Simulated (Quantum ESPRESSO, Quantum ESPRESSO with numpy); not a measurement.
# Carriers in LiF, part 5 of 5

Wanted: the gap, valleys, effective masses and constant-relaxation-time transport of LiF.

Quantum ESPRESSO 7.5; DFT LDA, scalar-relativistic, plane waves, PseudoDojo stringent norm-conserving pseudopotentials.

So far, gap on the ground-state mesh (eV): step 2 (a first look on a coarse mesh) 7.63; step 3 (relaxing the structure) 7.87. The relaxed cell has a = 3.029, c = 4.649 Å (conventional setting).

### 7. Effective masses

The curvature is taken from levels at small steps around each extremum, in 13 directions and at two step lengths.

Contents of bands.in:

```
&CONTROL
  verbosity = 'high'
  calculation = 'bands'
  prefix      = 'x'
  outdir      = './tmp'
  pseudo_dir  = './pseudo'
/
&SYSTEM
  nbnd = 20
  ibrav       = 0
  nat         = 4
  ntyp        = 2
  ecutwfc     = 96.0
  occupations = 'fixed'
/
&ELECTRONS
  diago_full_acc = .true.
  diago_thr_init = 1.0d-9
  conv_thr         = 1.0d-12
  mixing_beta      = 0.7
  electron_maxstep = 100
/
ATOMIC_SPECIES
 Li      6.9400  Li.upf
 F      18.9984  F.upf
CELL_PARAMETERS angstrom
     3.028926639    0.000000000    0.000000000
    -1.514463319    2.623127416    0.000000000
     0.000000000    0.000000000    4.648956486
ATOMIC_POSITIONS crystal
 Li     0.333333333   0.666666667   0.384222858
 Li     0.666666667   0.333333333   0.884222858
 F      0.333333333   0.666666667   0.990775142
 F      0.666666667   0.333333333   0.490775142
K_POINTS crystal
 106
   0.000000000  0.000000000  0.000000000 1
   0.003856549 -0.001928275  0.000000000 1
   0.000000000  0.003339870  0.000000000 1
   0.000000000  0.000000000  0.005919235 1
   0.002726992  0.000998148  0.000000000 1
   0.002726992 -0.003725140  0.000000000 1
   0.002726992 -0.001363496  0.004185531 1
   0.002726992 -0.001363496 -0.004185531 1
      [... 98 more points cut here ...]
```

Run with:

```
> OMP_NUM_THREADS=1 mpirun -n 4 pw.x -nk 4 -in bands.in > bands.out
```

The program printed:

```text
[banner, memory and clock lines left out]
Program PWSCF v.7.5

     Atomic positions and unit cell read from directory:
     ./tmp/x.save/

     Message from routine setup:
     using ibrav=0 with symmetry is DISCOURAGED, use correct ibrav instead

     G-vector sticks info

     bravais-lattice index     =            0
     lattice parameter (alat)  =       5.7238  a.u.
     unit-cell volume          =     249.2644 (a.u.)^3
     number of atoms/cell      =            4
     number of atomic types    =            2
     number of electrons       =        20.00
     number of Kohn-Sham states=           20
     kinetic-energy cutoff     =      96.0000  Ry
     charge density cutoff     =     384.0000  Ry
     Exchange-correlation= SLA  PW   NOGX NOGC
                           (   1   4   0   0   0   0   0)

     celldm(1)=   5.723842  celldm(2)=   0.000000  celldm(3)=   0.000000
     celldm(4)=   0.000000  celldm(5)=   0.000000  celldm(6)=   0.000000

     crystal axes: (cart. coord. in units of alat)
               a(1) = (   1.000000   0.000000   0.000000 )
               a(2) = (  -0.500000   0.866025   0.000000 )
               a(3) = (   0.000000   0.000000   1.534853 )

     reciprocal axes: (cart. coord. in units 2 pi/alat)
               b(1) = (  1.000000  0.577350 -0.000000 )
               b(2) = (  0.000000  1.154701  0.000000 )
               b(3) = (  0.000000 -0.000000  0.651528 )

     PseudoPot. # 1 for Li read from file:
     ./pseudo/Li.upf
     Pseudo is Norm-conserving, Zval =  3.0
     Using radial grid of 1944 points,  4 beta functions with:
                l(1) =   0
                l(2) =   0
                l(3) =   1
                l(4) =   1

     PseudoPot. # 2 for F  read from file:
     ./pseudo/F.upf
     Pseudo is Norm-conserving + core correction, Zval =  7.0
     Using radial grid of  824 points,  5 beta functions with:
                l(1) =   0
                l(2) =   0
                l(3) =   1
                l(4) =   1
                l(5) =   2

     atomic species   valence    mass     pseudopotential
     Li                3.00     6.94000     Li( 1.00)
     F                 7.00    18.99840     F ( 1.00)

     12 Sym. Ops. (no inversion) found ( 6 have fractional translation)

   Cartesian axes

     site n.     atom                  positions (alat units)
         1        Li     tau(   1) = (  -0.0000000   0.5773503   0.5897255  )
         2        Li     tau(   2) = (   0.5000000   0.2886751   1.3571519  )
         3        F      tau(   3) = (  -0.0000000   0.5773503   1.5206940  )
         4        F      tau(   4) = (   0.5000000   0.2886751   0.7532676  )

   Crystallographic axes

     site n.     atom                  positions (cryst. coord.)
         1        Li     tau(   1) = (  0.3333333  0.6666667  0.3842229  )
         2        Li     tau(   2) = (  0.6666667  0.3333333  0.8842229  )
         3        F      tau(   3) = (  0.3333333  0.6666667  0.9907751  )
         4        F      tau(   4) = (  0.6666667  0.3333333  0.4907751  )

     number of k points=   106
                       cart. coord. in units 2pi/alat
        k(    1) = (   0.0000000   0.0000000   0.0000000), wk =   0.0188679
        k(    2) = (   0.0038565  -0.0000000   0.0000000), wk =   0.0188679
        k(    3) = (   0.0000000   0.0038565   0.0000000), wk =   0.0188679
        k(    4) = (   0.0000000   0.0000000   0.0038565), wk =   0.0188679
        k(    5) = (   0.0027270   0.0027270   0.0000000), wk =   0.0188679
        k(    6) = (   0.0027270  -0.0027270   0.0000000), wk =   0.0188679
        [...]

                       cryst. coord.
        k(    1) = (   0.0000000   0.0000000   0.0000000), wk =   0.0188679
        k(    2) = (   0.0038565  -0.0019283   0.0000000), wk =   0.0188679
        k(    3) = (   0.0000000   0.0033399   0.0000000), wk =   0.0188679
        k(    4) = (   0.0000000   0.0000000   0.0059192), wk =   0.0188679
        k(    5) = (   0.0027270   0.0009981   0.0000000), wk =   0.0188679
        k(    6) = (   0.0027270  -0.0037251   0.0000000), wk =   0.0188679
        [...]

     Dense  grid:    31657 G-vectors     FFT dimensions: (  36,  36,  60)

     Dynamical RAM for                 wfc:       1.21 MB

     Dynamical RAM for     wfc (w. buffer):       1.21 MB

     Dynamical RAM for           str. fact:       0.97 MB

     Dynamical RAM for           local pot:       0.00 MB

     Dynamical RAM for          nlocal pot:       2.54 MB

     Dynamical RAM for                qrad:       2.25 MB

     Dynamical RAM for          rho,v,vnew:       3.23 MB

     Dynamical RAM for           G-vectors:       2.05 MB

     Dynamical RAM for          h,s,v(r/c):       0.07 MB

     Dynamical RAM for          <psi|beta>:       0.01 MB

     Dynamical RAM for                 psi:       2.42 MB

     Dynamical RAM for                hpsi:       2.42 MB

     Dynamical RAM for      wfcinit/wfcrot:       2.43 MB

     The potential is recalculated from file :
     ./tmp/x.save/charge-density

     Starting wfcs are   12 randomized atomic wfcs +    8 random wfcs

     Band Structure Calculation
     Davidson diagonalization with overlap

     Computing kpt #:     1  of    27 on this pool

     Computing kpt #:     2  of    27 on this pool

     Computing kpt #:     3  of    27 on this pool

     Computing kpt #:     4  of    27 on this pool

     Computing kpt #:     5  of    27 on this pool

     Computing kpt #:     6  of    27 on this pool

     Computing kpt #:     7  of    27 on this pool

     Computing kpt #:     8  of    27 on this pool

     Computing kpt #:     9  of    27 on this pool

     Computing kpt #:    10  of    27 on this pool

     Computing kpt #:    11  of    27 on this pool

     Computing kpt #:    12  of    27 on this pool

     Computing kpt #:    13  of    27 on this pool

     Computing kpt #:    14  of    27 on this pool

     Computing kpt #:    15  of    27 on this pool

     Computing kpt #:    16  of    27 on this pool

[...]
Computing kpt #:    20  of    27 on this pool

     Computing kpt #:    21  of    27 on this pool

     Computing kpt #:    22  of    27 on this pool

     Computing kpt #:    23  of    27 on this pool

     Computing kpt #:    24  of    27 on this pool

     Computing kpt #:    25  of    27 on this pool

     Computing kpt #:    26  of    27 on this pool

     Computing kpt #:    27  of    27 on this pool

     ethr =  1.00E-09,  avg # of iterations = 31.3

     End of band structure calculation

          k = 0.0000 0.0000 0.0000 (  3945 PWs)   bands (ev):

   -39.9153 -39.8464 -19.9193 -19.6177  -3.3184  -1.4238  -1.4238  -1.0323
    -1.0323  -0.7883   7.0847  11.4986  14.9674  17.6779  17.6779  18.8919
    18.8919  20.1729  23.1928  23.9269

          k = 0.0039-0.0000 0.0000 (  3945 PWs)   bands (ev):

   -39.9153 -39.8464 -19.9193 -19.6177  -3.3184  -1.4239  -1.4239  -1.0325
    -1.0323  -0.7884   7.0850  11.4988  14.9672  17.6774  17.6780  18.8921
    18.8922  20.1729  23.1879  23.9258

          k = 0.0000 0.0039 0.0000 (  3945 PWs)   bands (ev):

   -39.9153 -39.8464 -19.9193 -19.6177  -3.3184  -1.4239  -1.4239  -1.0325
    -1.0323  -0.7884   7.0850  11.4988  14.9672  17.6774  17.6780  18.8921
    18.8922  20.1729  23.1879  23.9258

          k = 0.0000 0.0000 0.0039 (  3945 PWs)   bands (ev):

   -39.9153 -39.8464 -19.9193 -19.6178  -3.3182  -1.4238  -1.4238  -1.0323
    -1.0323  -0.7886   7.0850  11.4979  14.9680  17.6779  17.6779  18.8917
    18.8917  20.1716  23.1946  23.9274

     [... levels at further points cut ...]
          k = 0.0083-0.0083-0.0083 (  3957 PWs)   bands (ev):

   -39.9152 -39.8464 -19.9190 -19.6179  -3.3169  -1.4248  -1.4244  -1.0342
    -1.0326  -0.7898   7.0886  11.4965  14.9686  17.6732  17.6786  18.8928
    18.8932  20.1664  23.1573  23.9188

     XML data file, pseudopotentials, collected wavefunctions
```

It took 15 s on 4 MPI ranks of Arm Neoverse V1, shared host; peak memory 0.09 GiB.

This step gave:

| Quantity | Value |
| --- | --- |
| gap | 7.873 eV |
| least direct gap at the extrema | 7.873 eV |

Principal masses from central differences at 0.008 and 0.03 1/Å; none where several bands meet, where no mass tensor could be fitted or where the gap at the point is too small for a parabola; 0.04 and 0.08 1/Å away from Γ, extrapolated to zero step, since the plane-wave count jumps with k. Band extrema:

```csv
band,point,k1,k2,k3,valleys in the zone,degeneracy,E - E_VBM (eV),direct gap there (eV),m1 (m_e),m2 (m_e),m3 (m_e),DOS mass of one valley (m_e),conductivity mass (m_e),non-parabolicity (1/eV)
conduction,Γ,0,0,0,1,1,7.873,7.873,0.853,0.887,0.887,0.876,0.875,-
valence,Γ,0,0,0,1,1,0,7.873,0.999,6.31,6.31,3.41,2.28,-
```

Cartesian directions of the cell. Directional masses, by row:

```csv
band,point,branch from the edge,offset from the edge (eV),m along 100 (m_e),m along 010 (m_e),m along 001 (m_e),m along 110 (m_e),m along 101 (m_e),m along 011 (m_e),m along 111 (m_e)
conduction,Γ,1,0,0.887,0.887,0.852,0.887,0.87,0.87,0.875
valence,Γ,1,0,6.28,6.28,0.997,6.28,1.73,1.73,2.28
```

The band alignment (eV, zero at the valence-band maximum):

```csv
,energy (eV)
conduction Γ,7.87
valence Γ,0.00
```

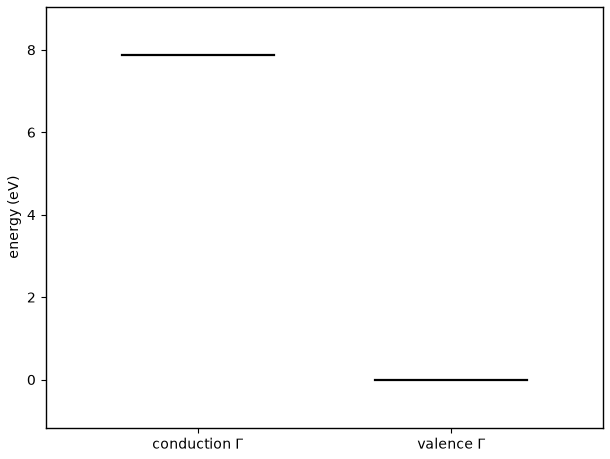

Band alignment.

The refined gap is 7.873 eV, within a few meV of the value on the ground-state mesh.

### 8. Boltzmann transport at constant relaxation time

Boltzmann transport with one relaxation time: doping only moves the chemical potential, and τ drops out of the Seebeck and Hall coefficients.

This step: DFT LDA, scalar-relativistic, plane waves, PseudoDojo stringent norm-conserving pseudopotentials (Quantum ESPRESSO with numpy post-processing).

Numbers from this step:

- hole density-of-states mass at 300 K: 3.79 m_e, all valleys
- electron density-of-states mass at 300 K: 0.89 m_e, all valleys; rough where light
- gap used: 7.873 eV

Rigid bands, constant relaxation time; rows that the mesh does not resolve are left out; y agrees with x. Transport, by row, the first 40 of 48 rows:

```csv
T (K),"doping (cm^-3, + holes)",mu - E_VBM (eV),S x (uV/K),S z (uV/K),sigma/tau x (1/(Ω m s)),sigma/tau z (1/(Ω m s)),kappa_e/tau x (W/(m K s)),kappa_e/tau z (W/(m K s)),S² sigma/tau x (W/(m K² s)),S² sigma/tau z (W/(m K² s)),"R_H, B along z (cm³/C)",Lorenz number (1e-8 V²/K²),conductivity mass (m_e),minority/majority carriers,mean S with tau ~ 1/DOS (uV/K)
300,-1.00e21,8.264,-27.5,-29,2.83e19,2.90e19,2.04e14,2.11e14,2.15e10,2.44e10,-0.00624,2.41,0.986,2.70e-140,-16.7
300,-3.00e20,8.052,-58.6,-56.5,9.01e18,9.44e18,6.23e13,6.49e13,3.10e10,3.01e10,-0.0208,2.3,0.924,3.30e-136,-36.2
300,-1.00e20,7.954,-111,-110.9,3.07e18,3.27e18,1.95e13,2.04e13,3.79e10,4.02e10,-0.0624,2.1,0.898,4.40e-134,-80.7
300,-3.00e19,7.895,-193.9,-194.9,9.30e17,9.83e17,5.44e12,5.70e12,3.50e10,3.73e10,-0.208,1.94,0.892,1.40e-132,-156
300,-1.00e19,7.858,-281.6,-283.2,3.11e17,3.27e17,1.76e12,1.84e12,2.47e10,2.62e10,-0.624,1.88,0.89,1.80e-131,-240.4
300,-3.00e18,7.824,-382.9,-384.6,9.35e16,9.81e16,5.20e11,5.43e11,1.37e10,1.45e10,-2.08,1.85,0.89,2.30e-130,-340.1
300,-1.00e18,7.795,-476.8,-478.6,3.12e16,3.27e16,1.73e11,1.80e11,7.09e9,7.49e9,-6.24,1.84,0.89,2.10e-129,-433.6
300,-1.00e17,7.735,-674.9,-676.7,3.12e15,3.27e15,1.72e10,1.80e10,1.42e9,1.50e9,-62.4,1.84,0.89,2.10e-127,-631.5
300,1.00e17,0.1945,870.5,850.2,4.11e14,2.06e15,2.48e9,1.00e10,3.11e8,1.49e9,62.9,1.73,2.93,2.10e-127,800.4
300,1.00e18,0.1349,672.2,651.9,4.11e15,2.06e16,2.48e10,1.00e11,1.85e9,8.76e9,6.29,1.73,2.93,2.10e-129,602.1
300,3.00e18,0.1064,577.6,557.3,1.23e16,6.18e16,7.45e10,3.01e11,4.11e9,1.92e10,2.1,1.74,2.93,2.40e-130,507.5
300,1.00e19,0.0749,474.2,453.9,4.10e16,2.06e17,2.49e11,1.00e12,9.23e9,4.24e10,0.629,1.74,2.94,2.10e-131,404.3
300,3.00e19,0.0456,380.7,360.1,1.23e17,6.14e17,7.48e11,3.01e12,1.78e10,7.96e10,0.21,1.75,2.95,2.20e-132,310.9
300,1.00e20,0.0113,280.7,259.4,4.08e17,2.01e18,2.52e12,1.00e13,3.22e10,1.35e11,0.0629,1.78,2.99,1.80e-133,211.6
300,3.00e20,-0.0256,196.1,173.1,1.21e18,5.72e18,7.73e12,3.01e13,4.66e10,1.71e11,0.021,1.86,3.11,1.40e-134,128.3
300,1.00e21,-0.0828,120,93.8,3.94e18,1.62e19,2.70e13,9.60e13,5.68e10,1.43e11,0.00627,2.07,3.51,4.70e-136,54.9
600,-1.00e21,8.259,-54.4,-56.8,2.82e19,2.91e19,3.90e14,4.10e14,8.33e10,9.39e10,-0.00625,2.32,0.989,2.70e-70,-33.6
600,-3.00e20,8.04,-109.2,-107.2,8.91e18,9.27e18,1.14e14,1.19e14,1.06e11,1.07e11,-0.0208,2.13,0.936,6.10e-68,-74.7
600,-1.00e20,7.929,-182.5,-180.9,3.03e18,3.19e18,3.58e13,3.72e13,1.01e11,1.04e11,-0.0625,1.96,0.915,1.60e-66,-141.7
600,-3.00e19,7.846,-277.6,-276.5,9.15e17,9.64e17,1.04e13,1.07e13,7.05e10,7.37e10,-0.208,1.88,0.908,2.60e-65,-233.5
600,-1.00e19,7.783,-369.6,-368.8,3.06e17,3.22e17,3.41e12,3.53e12,4.18e10,4.38e10,-0.625,1.85,0.906,2.60e-64,-324.3
600,-3.00e18,7.719,-472.4,-471.7,9.18e16,9.67e16,1.02e12,1.05e12,2.05e10,2.15e10,-2.08,1.84,0.905,3.00e-63,-426.7
600,-1.00e18,7.662,-566.8,-566.1,3.06e16,3.22e16,3.39e11,3.51e11,9.83e9,1.03e10,-6.25,1.84,0.905,2.80e-62,-521
600,-1.00e17,7.542,-765.1,-764.4,3.06e15,3.22e15,3.39e10,3.51e10,1.79e9,1.88e9,-62.5,1.84,0.905,2.80e-60,-719.2
600,1.00e17,0.4519,995.9,950.5,3.86e14,1.50e15,5.91e9,1.63e10,3.83e8,1.36e9,64.5,2.06,3.72,2.80e-60,890.1
600,1.00e18,0.3328,797.5,752.1,3.86e15,1.50e16,5.91e10,1.63e11,2.46e9,8.50e9,6.45,2.06,3.72,2.80e-62,691.6
600,3.00e18,0.276,702.9,657.5,1.16e16,4.50e16,1.77e11,4.90e11,5.72e9,1.95e10,2.15,2.06,3.72,3.10e-63,597
600,1.00e19,0.2135,599.3,553.9,3.86e16,1.50e17,5.91e11,1.63e12,1.39e10,4.60e10,0.645,2.07,3.72,2.80e-64,493.4
600,3.00e19,0.1562,505.2,459.6,1.16e17,4.48e17,1.78e12,4.90e12,2.95e10,9.47e10,0.215,2.07,3.73,3.00e-65,399.1
600,1.00e20,0.0923,403.2,357.4,3.85e17,1.48e18,5.93e12,1.63e13,6.26e10,1.89e11,0.0646,2.09,3.76,2.60e-66,296.7
600,3.00e20,0.0308,313.4,267,1.15e18,4.28e18,1.79e13,4.88e13,1.13e11,3.05e11,0.0216,2.14,3.86,2.70e-67,205.7
600,1.00e21,-0.0462,225.1,177.6,3.76e18,1.28e19,6.03e13,1.61e14,1.91e11,4.04e11,0.00653,2.31,4.16,1.80e-68,113.3
900,-1.00e21,8.249,-79.4,-82,2.80e19,2.91e19,5.55e14,5.83e14,1.76e11,1.96e11,-0.00625,2.21,0.994,9.60e-47,-50.8
900,-3.00e20,8.018,-149,-148.3,8.79e18,9.13e18,1.60e14,1.69e14,1.95e11,2.01e11,-0.0208,2.03,0.95,6.30e-45,-108.5
900,-1.00e20,7.888,-230.6,-229.4,2.98e18,3.11e18,5.13e13,5.39e13,1.58e11,1.64e11,-0.0625,1.92,0.932,1.00e-43,-185.4
900,-3.00e19,7.779,-329.4,-328.1,8.99e17,9.41e17,1.51e13,1.58e13,9.75e10,1.01e11,-0.208,1.87,0.926,1.40e-42,-282.1
900,-1.00e19,7.688,-422.6,-421.4,3.00e17,3.14e17,5.00e12,5.24e12,5.36e10,5.58e10,-0.625,1.85,0.924,1.30e-41,-374.7
900,-3.00e18,7.593,-525.8,-524.6,9.01e16,9.44e16,1.50e12,1.57e12,2.49e10,2.60e10,-2.08,1.85,0.924,1.50e-40,-477.6
900,-1.00e18,7.508,-620.3,-619.1,3.00e16,3.15e16,4.99e11,5.23e11,1.16e10,1.21e10,-6.25,1.85,0.923,1.40e-39,-572.1
900,-1.00e17,7.329,-818.7,-817.5,3.00e15,3.15e15,4.99e10,5.22e10,2.01e9,2.10e9,-62.5,1.84,0.923,1.40e-37,-770.4
```

Mean of the diagonal. Table of Seebeck coefficient by p-type doping:

```csv
p-type doping (cm^-3),300 K (μV/K),600 K (μV/K),900 K (μV/K)
1.0e17,864,981,1074
1.0e18,665,782,875
3.0e18,571,688,781
1.0e19,468,584,677
3.0e19,374,490,582
1.0e20,274,388,480
3.0e20,188,298,388
1.0e21,111,209,293
```

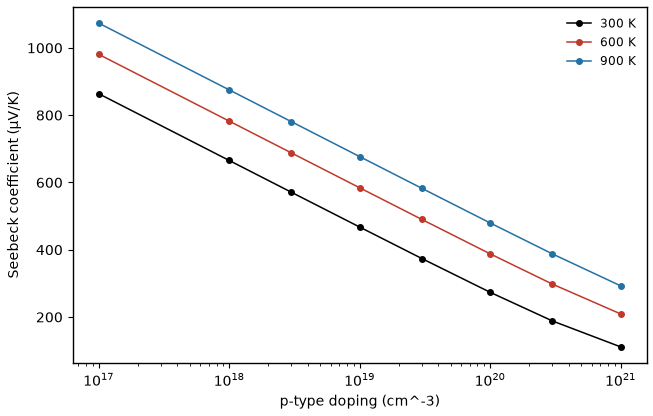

Seebeck coefficient against p-type doping.

The density of states has structure finer than the step of the table below, so its rows give means over 1 eV, whole bins alone (the curve runs from -1.5 to 9.34 eV). Peaks (eV: height): -1.0: 8.03, -0.5: 12.5.

Density of states against energy, zero at the valence-band maximum; means over each step:

```csv
energy (eV),density of states (states/eV/cell)
-1,6.54
0,2.17
1,0
2,0
3,0
4,0
5,0
6,0
7,0
8,0.0782
```

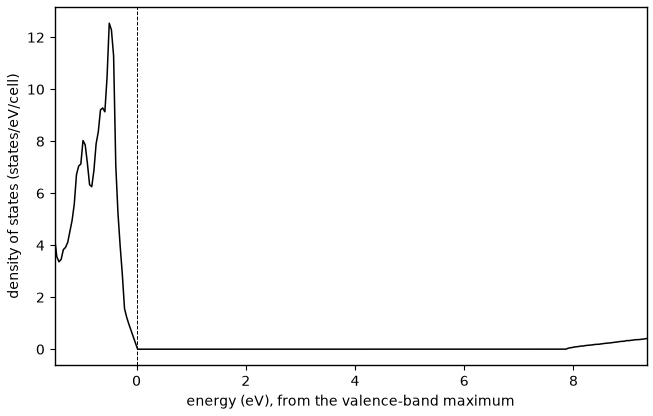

Density of states against energy.

Settings: bands on 24×24×12 points, 2650 star functions (5 a point), sums on 132×132×72; no shift of the gap.

The thermal density-of-states mass of electrons, 0.89 mₑ, agrees with 0.88 mₑ from the curvature and the valley count.

### 9. What came out

```
gap                                                      : 7.873 eV, direct
valence-band maximum                                     : Γ
conduction-band minimum                                  : Γ
electron masses (mₑ)                                     : 0.853, 0.887, 0.887
hole masses (mₑ)                                         : 0.999, 6.31, 6.31
Seebeck coefficient at 300 K, n-type 1e19 cm⁻³ (x, y, z) : -282, -282, -283 µV/K
Seebeck coefficient at 300 K, p-type 1e19 cm⁻³ (x, y, z) : 474, 474, 454 µV/K
```

LiF has a direct gap of 7.87 eV at this level, from Γ to Γ, with conductivity masses of 0.88 mₑ (from the curvature) for electrons and 2.3 mₑ for holes. The conduction valley is nearly isotropic. At 1e20 cm⁻³ and 300 K the power factor over τ is larger for holes, by a factor of 1.7; equal relaxation times are assumed, which favours heavy bands. Between 1e17 and 1e18 cm⁻³ the Seebeck coefficient of holes falls by 198 µV/K, the (k/e) ln 10 = 198 µV/K a decade of a non-degenerate gas. Holes in wide-gap halides tend to trap themselves and hop, and such crystals are hard to dope, so the p-type rows are formal. Semilocal functionals usually give gaps that are too small, and light masses that are too light along with them.

[Launcher and loader lines and one remark on files are left out of these logs.]

[Logs are printed without paths, hosts, clocks, repeated set-up lines and the standing remarks that a program may print on its own settings, such as how far it seeks lower states.]

[Hosts, paths, dates, database ids (printed as entryN), source tags and the programs' standing remarks are cut or masked in the printed files.]
